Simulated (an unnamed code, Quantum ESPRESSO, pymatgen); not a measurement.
## How much do settings and programs move the PBE cell of LiTaO3?

The experiment: a structure determination of LiTaO3 (doi:10.1107/S010876819600777X, 1997; from the Crystallography Open Database) gives coordinates of symmetry R3c and, in the standard setting, a = 5.1540 Å, c = 13.7830 Å, at 293 K. Of 1 other database entry left by a screen for date, conditions and known doubts (one for each paper, copies merged, outliers from papers on other subjects dropped), 1 agrees within 0.3 % on the edges; its volume differs by less than 0.1 %. The calculations give a static lattice, without the thermal and zero-point expansion that the measured cell holds, so a cell somewhat smaller than measured can be the better one. Before PBE is judged against this, how far do numerical settings and the program move its result?

Method: plane-wave DFT, scalar-relativistic, without spin-orbit coupling; levels PBE, program as each step says, in the unnamed code.

**1. Set-up**

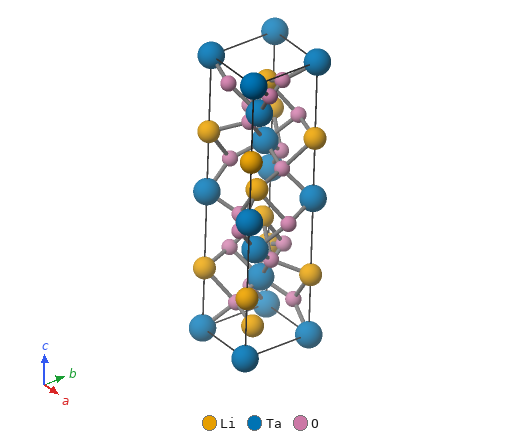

The cell as given, slightly off an axis (lithium orange, tantalum blue, oxygen pink). This picture shows the conventional cell, with its axes. Bonds to atoms that aren't drawn are left out. Some periodic images of atoms are drawn too.

**2. PBE, the base run**

PBE is the base level; it sets the cell against which the other runs are read. The cutoff is 420 eV.

File input.yaml:

```yaml
crystal:
  lattice:
    - [2.577, 1.4878316437, 4.5943333333]
    - [-2.577, 1.4878316437, 4.5943333333]
    - [0.0, -2.9756632874, 4.5943333333]
  atoms:
    - { symbol: Li, position: [0.2808, 0.2808, 0.2808] }
    - { symbol: Li, position: [0.7808, 0.7808, 0.7808] }
    - { symbol: Ta, position: [0.0009, 0.0009, 0.0009] }
    - { symbol: Ta, position: [0.5009, 0.5009, 0.5009] }
    - { symbol: O, position: [0.11927, 0.3637, 0.72643] }
    - { symbol: O, position: [0.72643, 0.11927, 0.3637] }
    - { symbol: O, position: [0.3637, 0.72643, 0.11927] }
    - { symbol: O, position: [0.22643, 0.8637, 0.61927] }
    - { symbol: O, position: [0.8637, 0.61927, 0.22643] }
    - { symbol: O, position: [0.61927, 0.22643, 0.8637] }
kpoints:
  mp_grid: { grid: [6, 6, 6] }
scf:
  occupations: { method: fermi_dirac, width: 0.05 }
hamiltonian:
  xc: pbe
  pseudopotentials: { kind: paw, paw: { folder: soft_1 } }
relax:
  f_tol: 0.01
  max_steps: 60
  cell: { stress_tol: 0.02 }
output:
  forces: true
  stress: true
  write_density: true
  write_potential: true
  elf: true
  volumetric_format: npy
```

On the command line:

```console
$ dft run input.yaml --threads 8 --pin off --max-ram 16384MiB --backend cpu --events-out ev --progress --plain --runs-dir out
```

Numbers of over 12 decimals in the logs are rounded to 6 here.

Log:

```text
Engine: dft, aarch64-unknown-linux-gnu
Pseudopotentials: kind: paw
Pseudopotential: Li, paw, valence charge 3, recommended cutoff 420 eV (normal), soft_1/Li.paw
Pseudopotential: Ta, paw, valence charge 13, recommended cutoff 420 eV (normal), soft_1/Ta.paw
Pseudopotential: O, paw, valence charge 6, recommended cutoff 420 eV (normal), soft_1/O.paw
Functional definition: PBE
  parameter kappa = 0.804
  parameter beta = 0.066725
  exchange = pbe_x(kappa = kappa, mu = beta*pi^2/3)
  correlation = pbe_c(beta = beta)
Crystal: 10 atoms, lattice volume = 105.692 Å³
Basis set: ecut = 420 eV, 2079 PW (Γ), exchange–correlation on 80×80×80 points (8 copies of the dense FFT grid, shifted against one another)
Bands: 44, of which v1, the nominal top of the filled ones, is band 34 counted from 1 (33 counted from 0)
Symmetry: 6 space group operations
Space group: R3c (ITA 161), of the structure as read, at distance tolerance 4.7e-5 Å
k-points: 32 of 216 (time reversal used)
Non-local potential: Li, projectors of the file, l = 0: 3, l = 1: 2, l = 2: 1
Non-local potential: Ta, projectors of the file, l = 0: 3, l = 1: 2, l = 2: 2, l = 3: 1
Non-local potential: O, projectors of the file, l = 0: 2, l = 1: 2, l = 2: 1
PAW form: soft (Blöchl's): semilocal exchange-correlation on the pseudo side does not see the compensation charge
PAW one-centre angular grid: Li, 110 points (default); XC on 96 Gauss nodes
PAW one-centre angular grid: Ta, 590 points (default); XC on 64 Gauss nodes
PAW one-centre angular grid: O, 110 points (default); XC on 64 Gauss nodes
Initial density: superposition of atomic densities (chi_scale 0.1, normalization cell, long waves kept (reshape's long-wave potential 0.00 eV rms))
Initial wavefunctions: pseudopotential atomic-orbital guess
Functional: x = pbe(κ = 0.804, μ = 0.219515), c = pbe(β = 0.066725)
SCF iter   1: F=—  HF=-23693.424291 eV  |F-HF|=—  |Δ(HF+E_count)|=         —  Δρ=7.11e-2  dr2=4.41e0  ethr=3.10e-3  ⟨swp⟩=6.4  Hψ=5717  notcnv=0  defer=1
preconditioner: auto → Resta (q_TF=auto, 2.535 Å⁻¹)  ε∞=4.8  [insulator: Δε(μ)=4.389 eV  Ē_g=12.867 eV  σ=0.050 eV  W_gap=1.00  n_scr=26 (ndim 8)  ℏωp=25.0 eV  f_vac=0.000  D(μ)=0.00/eV (n_scr^D=0)  ε∞_Penn≈4.8]
SCF iter   2: F=—  HF=-23692.787359 eV  |F-HF|=—  |Δ(HF+E_count)|=   6.37e-1  Δρ=3.51e-2  dr2=7.36e-1  ethr=3.10e-3  ⟨swp⟩=2.1  Hψ=2533  notcnv=0  defer=117
SCF iter   3: F=—  HF=-23692.765985 eV  |F-HF|=—  |Δ(HF+E_count)|=   2.14e-2  Δρ=1.64e-2  dr2=1.98e-1  ethr=1.08e-3  ⟨swp⟩=2.0  Hψ=1494  notcnv=0  defer=117
SCF iter   4: F=—  HF=-23692.789302 eV  |F-HF|=—  |Δ(HF+E_count)|=   2.33e-2  Δρ=2.44e-3  dr2=6.40e-3  ethr=2.92e-4  ⟨swp⟩=3.0  Hψ=2582  notcnv=0  defer=117
SCF iter   5: F=—  HF=-23692.793632 eV  |F-HF|=—  |Δ(HF+E_count)|=   4.33e-3  Δρ=4.62e-4  dr2=2.31e-4  ethr=9.42e-6  ⟨swp⟩=2.0  Hψ=1901  notcnv=0  defer=117
SCF iter   6: F=—  HF=-23692.793909 eV  |F-HF|=—  |Δ(HF+E_count)|=   2.77e-4  Δρ=1.09e-4  dr2=1.70e-5  ethr=3.39e-7  ⟨swp⟩=2.1  Hψ=2023  notcnv=0  defer=117
SCF iter   7: F=—  HF=-23692.793933 eV  |F-HF|=—  |Δ(HF+E_count)|=   2.40e-5  Δρ=2.36e-5  dr2=6.76e-7  ethr=2.49e-8  ⟨swp⟩=2.0  Hψ=2152  notcnv=0  defer=117
SCF iter   8: F=-23692.793934 eV  HF=-23692.793934 eV  |F-HF|=2.43e-8  |Δ(HF+E_count)|=   1.04e-6  Δρ=4.06e-6  dr2=1.57e-8  ethr=1.47e-10  ⟨swp⟩=8.8  Hψ=8706  notcnv=0
SCF 1 converged in 8 iterations: F = -23692.793934 eV  dr2 = 1.57e-8
  greatest PAW one-centre occupation: 1.000 electrons in one spin orbital (limit 2), on the Li atom at site 1 (counted from 0), in its partial waves of l = 0
relax step   1: F+E_penalty+E_count = -23692.79393411 eV  Δ(F+E_penalty+E_count) = +0.000e0 eV  max|allowed force component| = 2.056e-1 eV/Å  Δτ_max = 0.0000 Å  P = +5.070 GPa  Ω = 105.692 Å³  (8 SCF iters, dr2 threshold 1.00e-7 eV, accepted)
[... from here on, the SCF cycles and remarks between the steps are left out ...]
relax step   2: F+E_penalty+E_count = -23692.82510832 eV  Δ(F+E_penalty+E_count) = -3.117e-2 eV  max|allowed force component| = 4.322e-2 eV/Å  Δτ_max = 0.0138 Å  P = -0.280 GPa  Ω = 108.000 Å³  energy of the carried Pulay correction = -5.501e-3 eV  (6 SCF iters, dr2 threshold 1.00e-6 eV, accepted)
relax step   3: F+E_penalty+E_count = -23692.82605503 eV  Δ(F+E_penalty+E_count) = -9.467e-4 eV  max|allowed force component| = 2.347e-2 eV/Å  Δτ_max = 0.0028 Å  P = +0.028 GPa  Ω = 107.932 Å³  energy of the carried Pulay correction = -5.339e-3 eV  (4 SCF iters, dr2 threshold 7.22e-7 eV, accepted)
relax step   4: F+E_penalty+E_count = -23692.82621333 eV  Δ(F+E_penalty+E_count) = -1.583e-4 eV  max|allowed force component| = 1.629e-2 eV/Å  Δτ_max = 0.0043 Å  P = +0.090 GPa  Ω = 108.046 Å³  energy of the carried Pulay correction = -5.609e-3 eV  (5 SCF iters, dr2 threshold 3.44e-8 eV, accepted)
relax step   5: F+E_penalty+E_count = -23692.82607944 eV  Δ(F+E_penalty+E_count) = +1.339e-4 eV  max|allowed force component| = 7.434e-3 eV/Å  Δτ_max = 0.0043 Å  P = -0.012 GPa  Ω = 108.161 Å³  energy of the carried Pulay correction = -5.879e-3 eV  (5 SCF iters, dr2 threshold 3.35e-8 eV, accepted)
relax step   6: F+E_penalty+E_count = -23692.82537740 eV  Δ(F+E_penalty+E_count) = +7.020e-4 eV  max|allowed force component| = 6.408e-2 eV/Å  Δτ_max = 0.0038 Å  P = -0.297 GPa  Ω = 108.156 Å³  energy of the carried Pulay correction = -5.868e-3 eV  (6 SCF iters, dr2 threshold 2.41e-9 eV, rejected (line search))
relax step   7: F+E_penalty+E_count = -23692.82614480 eV  Δ(F+E_penalty+E_count) = -6.536e-5 eV  max|allowed force component| = 3.263e-3 eV/Å  Δτ_max = 0.0019 Å  P = -0.006 GPa  Ω = 108.146 Å³  energy of the carried Pulay correction = -5.844e-3 eV  (8 SCF iters, accepted)
relax step   8: F+E_penalty+E_count = -23692.83279063 eV  Δ(F+E_penalty+E_count) = -6.646e-3 eV  max|allowed force component| = 3.489e-3 eV/Å  Δτ_max = 0.0000 Å  P = +0.111 GPa  Ω = 108.146 Å³  stress off target by 1.40e-1 GPa  SCF on the basis re-selected at this cell (its energy is not comparable with the rows above)  (6 SCF iters)
relax step   9: F+E_penalty+E_count = -23692.83262596 eV  Δ(F+E_penalty+E_count) = +1.647e-4 eV  max|allowed force component| = 9.797e-4 eV/Å  Δτ_max = 0.0015 Å  P = -0.002 GPa  Ω = 108.231 Å³  energy of the carried Pulay correction = -2.003e-4 eV  (5 SCF iters, dr2 threshold 4.87e-8 eV, accepted)
relax step  10: F+E_penalty+E_count = -23692.83281566 eV  Δ(F+E_penalty+E_count) = -1.897e-4 eV  max|allowed force component| = 9.933e-4 eV/Å  Δτ_max = 0.0000 Å  P = -0.001 GPa  Ω = 108.231 Å³  stress off target by 2.22e-3 GPa  SCF on the basis re-selected at this cell (its energy is not comparable with the rows above)  (5 SCF iters)
basis re-selected at this cell: Δ(F+E_penalty+E_count) = -1.897e-4 eV, ΔP = +0.002 GPa vs the last step (what re-selecting the basis moved, of the pressure what is left beyond the Pulay correction that the steps carried, after the strain that the cell walked since its last selection, with what the two solves' SCF thresholds leave and, on support functions, any second-order correction that the steps lacked; it is no m [...]
SCF converged after 5 iterations
Free energy (F): -23692.832816 eV
Harris-Foulkes:  -23692.832816 eV  (|F-HF|=7.28e-12)
Internal energy: -23692.832816 eV  (E = F + TS)
E sigma→0 (E₀):  -23692.832816 eV
Fermi energy:    9.243404 eV
--- Per-component energies (eV) ---
  E_band       = -615.191431
  E_kinetic    = 1818.994635
  E_local      = -4048.061750  (includes V_loc(G=0)·N_el)
  E_nonlocal   = 256.873673
  E_hartree    = 1447.534783
  E_xc         = -1087.907196
  E_vxc        = -1035.600679  (∫ρ·V_xc dr)
  E_paw        = -17635.075271  (= ΣΔE_a)
  E_vpaw       = -502.472140  (= ΣTr[D̂ρ^β])
  E_aug_tail   = 0.005264  (compensation charges beyond the density's cutoff)
  E_ewald      = -4445.196953
  E_smearing   = -0.000000  (= −TS)
  E_closure    = 0.000000  (closes the sum)
  Σ components = -23692.832816   (vs F -23692.832816, Δ=0.00e0)
--- Forces (eV/Å), atoms counted from 1 ---
  atom   1  Li    -0.00000000    -0.00000000    -0.00010786
  atom   2  Li     0.00000000    -0.00000000    -0.00010786
  atom   3  Ta     0.00000000     0.00000000     0.00099330
  atom   4  Ta    -0.00000000     0.00000000     0.00099330
  atom   5  O      0.00046124    -0.00019476    -0.00029507
  atom   6  O     -0.00006195     0.00049683    -0.00029507
  atom   7  O     -0.00039929    -0.00030207    -0.00029507
  atom   8  O      0.00039929    -0.00030207    -0.00029507
  atom   9  O     -0.00046124    -0.00019476    -0.00029507
  atom  10  O      0.00006195     0.00049683    -0.00029507
  max |Σ_I F_I| component: 4.67e-7 eV/Å
--- Stress (GPa, compression-positive) ---
       -0.002152       0.000000      -0.000000
        0.000000      -0.002152      -0.000000
       -0.000000       0.000000       0.002220
  P = ⅓ Tr σ = -0.0007 GPa (-0.007 kbar)
--- Band table (eV; the first three rows and the last of 32) ---
  k-point 0: bands = [... 30 lower, 6.8421, 6.9385, 7.3004, 7.3004, 11.1167, 11.1167, 11.4514, 13.1114, ... 6 higher]
  k-point 1: bands = [... 30 lower, 6.9371, 7.0007, 7.1798, 7.2396, 11.2514, 11.2694, 11.5934, 13.1325, ... 6 higher]
  k-point 2: bands = [... 30 lower, 6.9064, 6.9930, 7.1089, 7.2155, 11.5425, 11.6714, 12.0892, 12.8082, ... 6 higher]
  k-point 31: bands = [... 30 lower, 7.0282, 7.0282, 7.0282, 7.0282, 12.4641, 12.4641, 12.7296, 12.7296, ... 6 higher]
--- Relaxed structure (8 steps of the walk, 7 accepted, 2 SCFs on fresh bases) ---
  F+E_penalty+E_count = -23692.83281566 eV   max|allowed force component| = 9.933e-4 eV/Å   (the final SCF, on the basis selected at the relaxed cell)
  cell:  # Å, volume = 108.2306 Å³
    - [2.595434, 1.498475, 4.638094]
    - [-2.595434, 1.498475, 4.638094]
    - [5.671424986299316e-18, -2.996949, 4.638094]
  atoms:
    - { symbol: Li, position: [0.282301, 0.282301, 0.282301] }
    - { symbol: Li, position: [0.782301, 0.782301, 0.782301] }
    - { symbol: Ta, position: [0.000232766, 0.000232766, 0.000232766] }
    - { symbol: Ta, position: [0.500233, 0.500233, 0.500233] }
    - { symbol: O, position: [0.119135, 0.362483, 0.726948] }
    - { symbol: O, position: [0.726948, 0.119135, 0.362483] }
    - { symbol: O, position: [0.362483, 0.726948, 0.119135] }
    - { symbol: O, position: [0.226948, 0.862483, 0.619135] }
    - { symbol: O, position: [0.862483, 0.619135, 0.226948] }
    - { symbol: O, position: [0.619135, 0.226948, 0.862483] }
```

The job ended after 22 s (8 threads of Arm Neoverse V1, shared host; peak memory 0.58 GiB).

The steps of the relaxation:

```tsv
step	energy less that of the first step (eV)	largest force component (eV/Å)	pressure (GPa)	volume (Å³)
1	0.0000	0.2056	5.07	105.69
2	-0.0312	0.0432	-0.28	108.00
3	-0.0321	0.0235	0.03	107.93
4	-0.0323	0.0163	0.09	108.05
5	-0.0321	0.0074	-0.01	108.16
6	-0.0314	0.0641	-0.30	108.16
7	-0.0322	0.0033	-0.01	108.15
8*	-0.0389	0.0035	0.11	108.15
9	-0.0387	0.0010	0.00	108.23
10*	-0.0389	0.0010	0.00	108.23
```

Relaxation steps marked * repeat the geometry before them on a plane-wave basis chosen anew for their cell, so energy and pressure can jump there. Relaxation step 6 was tried and not accepted.

Forces are held to the 6 operations that the run works with; a distortion that breaks them can't arise in this run.

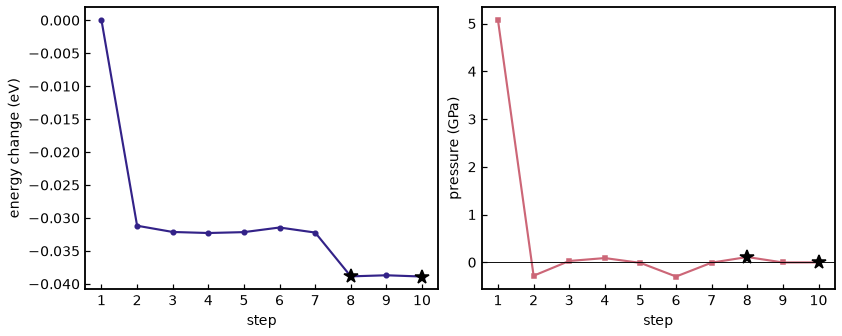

Energy and pressure along the relaxation. Stars mark steps on a basis chosen anew.

```tsv
conventional cell, symmetrised	before	after	change
a (Å)	5.154	5.191	+0.7 %
b (Å)	5.154	5.191	+0.7 %
c (Å)	13.783	13.914	+1.0 %
volume (Å³/atom)	10.57	10.82	+2.4 %
```

The atoms that moved most (Å, as changes of fractional coordinates times the final cell):

```tsv
atom	dx	dy	dz	length
Li2	0.000	0.000	0.021	0.021
Li1	0.000	0.000	0.021	0.021
Ta3	0.000	0.000	-0.009	0.009
Ta4	0.000	0.000	-0.009	0.009
O9	-0.003	-0.004	-0.004	0.006
O7	-0.005	-0.001	-0.004	0.006
O8	0.005	-0.001	-0.004	0.006
O5	0.003	-0.004	-0.004	0.006
```

The relaxed structure:

```xyz
10
Lattice="2.5954 1.4985 4.6381 -2.5954 1.4985 4.6381 0.0000 -2.9969 4.6381" Properties=species:S:1:pos:R:3 pbc="T T T"
Li    0.0000    0.0000    3.9280
Li    0.0000    0.0000   10.8851
Ta    0.0000    0.0000    0.0032
Ta    0.0000    0.0000    6.9604
O    -0.6316   -1.4569    5.6054
O     1.5775    0.1815    5.6054
O    -0.9459    1.2754    5.6054
O    -1.6495   -0.2230    7.9245
O     0.6316    1.5400    7.9245
O     1.0179   -1.3170    7.9245
```

Conventional cell: a = 5.1909 Å (+0.72 %), c = 13.9143 Å (+0.95 %); volume 10.823 Å³ an atom.

PBE: volume error +2.4 %.

**3. PBE, k-mesh 3×3×3**

This run takes the base input with another k-mesh, to see whether the cell has converged in Brillouin-zone sampling.

Edit input.yaml of step 2 so:

```diff
@@ -17,3 +17,3 @@
 kpoints:
-  mp_grid: { grid: [6, 6, 6] }
+  mp_grid: { grid: [3, 3, 3] }
 scf:
@@ -30,5 +30 @@
   stress: true
-  write_density: true
-  write_potential: true
-  elf: true
-  volumetric_format: npy
```

Log:

```text
[...]
Crystal: 10 atoms, lattice volume = 105.692 Å³
Basis set: ecut = 420 eV, 2079 PW (Γ), exchange–correlation on 80×80×80 points (8 copies of the dense FFT grid, shifted against one another)
Bands: 44, of which v1, the nominal top of the filled ones, is band 34 counted from 1 (33 counted from 0)
Symmetry: 6 space group operations
[...]
k-points: 6 of 27 (time reversal used)
[...]
- { symbol: Ta, position: [0.000386433, 0.000386433, 0.000386433] }
    - { symbol: Ta, position: [0.500386, 0.500386, 0.500386] }
    - { symbol: O, position: [0.119008, 0.362485, 0.726731] }
    - { symbol: O, position: [0.726731, 0.119008, 0.362485] }
    - { symbol: O, position: [0.362485, 0.726731, 0.119008] }
    - { symbol: O, position: [0.226731, 0.862485, 0.619008] }
    - { symbol: O, position: [0.862485, 0.619008, 0.226731] }
    - { symbol: O, position: [0.619008, 0.226731, 0.862485] }
[key lines of the parts left out:]
SCF converged after 5 iterations
Free energy (F): -23692.828043 eV
Fermi energy:    9.225028 eV
P = ⅓ Tr σ = 0.0023 GPa (0.023 kbar)
```

The job ended after 5.8 s (8 threads; peak memory 0.45 GiB; 37 s of CPU time).

Conventional cell: a = 5.1902 Å (+0.70 %), c = 13.9191 Å (+0.99 %); volume 10.824 Å³ an atom.

PBE, k-mesh 3×3×3: volume error +2.4 %, against +2.4 % for PBE; the edges move by 0.03 % at most.

**4. PBE, cutoff 600 eV**

This run takes the base input with another plane-wave cutoff. Stress converges more slowly with the basis than energy does, so cells feel a low cutoff first.

Edit input.yaml of step 3 so:

```diff
@@ -17,3 +17,3 @@
 kpoints:
-  mp_grid: { grid: [3, 3, 3] }
+  mp_grid: { grid: [6, 6, 6] }
 scf:
@@ -30 +30,3 @@
   stress: true
+basis:
+  ecutwfc: 600
```

Log:

```text
[...]
Crystal: 10 atoms, lattice volume = 105.692 Å³
Basis set: ecut = 600 eV, 3547 PW (Γ), exchange–correlation on 90×90×90 points (8 copies of the dense FFT grid, shifted against one another)
Bands: 44, of which v1, the nominal top of the filled ones, is band 34 counted from 1 (33 counted from 0)
Symmetry: 6 space group operations
[...]
- { symbol: Ta, position: [0.000241922, 0.000241922, 0.000241922] }
    - { symbol: Ta, position: [0.500242, 0.500242, 0.500242] }
    - { symbol: O, position: [0.119213, 0.362424, 0.727012] }
    - { symbol: O, position: [0.727012, 0.119213, 0.362424] }
    - { symbol: O, position: [0.362424, 0.727012, 0.119213] }
    - { symbol: O, position: [0.227012, 0.862424, 0.619213] }
    - { symbol: O, position: [0.862424, 0.619213, 0.227012] }
    - { symbol: O, position: [0.619213, 0.227012, 0.862424] }
[key lines of the parts left out:]
SCF converged after 5 iterations
Free energy (F): -23692.854378 eV
Fermi energy:    9.241264 eV
P = ⅓ Tr σ = -0.0172 GPa (-0.172 kbar)
```

Wall time 20 s (8 threads); peak memory 0.73 GiB.

Conventional cell: a = 5.1913 Å (+0.72 %), c = 13.9143 Å (+0.95 %); volume 10.825 Å³ an atom.

PBE, cutoff 600 eV: volume error +2.4 %, against +2.4 % for PBE; the edges move by 0.01 % at most.

**5. PBE, k-mesh 8×8×8**

This run takes the base input with another k-mesh, to see whether the cell has converged in Brillouin-zone sampling.

Edit input.yaml of step 4 so:

```diff
@@ -17,3 +17,3 @@
 kpoints:
-  mp_grid: { grid: [6, 6, 6] }
+  mp_grid: { grid: [8, 8, 8] }
 scf:
@@ -30,3 +30 @@
   stress: true
-basis:
-  ecutwfc: 600
```

Log:

```text
[...]
Crystal: 10 atoms, lattice volume = 105.692 Å³
Basis set: ecut = 420 eV, 2079 PW (Γ), exchange–correlation on 80×80×80 points (8 copies of the dense FFT grid, shifted against one another)
Bands: 44, of which v1, the nominal top of the filled ones, is band 34 counted from 1 (33 counted from 0)
Symmetry: 6 space group operations
[...]
- { symbol: Ta, position: [0.000232754, 0.000232754, 0.000232754] }
    - { symbol: Ta, position: [0.500233, 0.500233, 0.500233] }
    - { symbol: O, position: [0.119136, 0.362482, 0.726948] }
    - { symbol: O, position: [0.726948, 0.119136, 0.362482] }
    - { symbol: O, position: [0.362482, 0.726948, 0.119136] }
    - { symbol: O, position: [0.226948, 0.862482, 0.619136] }
    - { symbol: O, position: [0.862482, 0.619136, 0.226948] }
    - { symbol: O, position: [0.619136, 0.226948, 0.862482] }
[key lines of the parts left out:]
SCF converged after 5 iterations
Free energy (F): -23692.832978 eV
Fermi energy:    9.246906 eV
P = ⅓ Tr σ = -0.0007 GPa (-0.007 kbar)
```

The job ended after 39 s (8 threads; peak memory 0.64 GiB).

Conventional cell: a = 5.1909 Å (+0.72 %), c = 13.9143 Å (+0.95 %); volume 10.823 Å³ an atom.

PBE, k-mesh 8×8×8: volume error +2.4 %, against +2.4 % for PBE; the edges move by 0.00 % at most.

(Part 1 of 2 ends here.)

[Logs are printed without paths, hosts, clocks, repeated set-up lines and the standing remarks that a program may print on its own settings, such as how far it seeks lower states.]

[Hosts, paths, dates, database ids (printed as entryN), source tags and the programs' standing remarks are cut or masked in the printed files.]

[Quantum ESPRESSO's closing line is left out.]

[This study's Quantum ESPRESSO runs used version 7.5.]
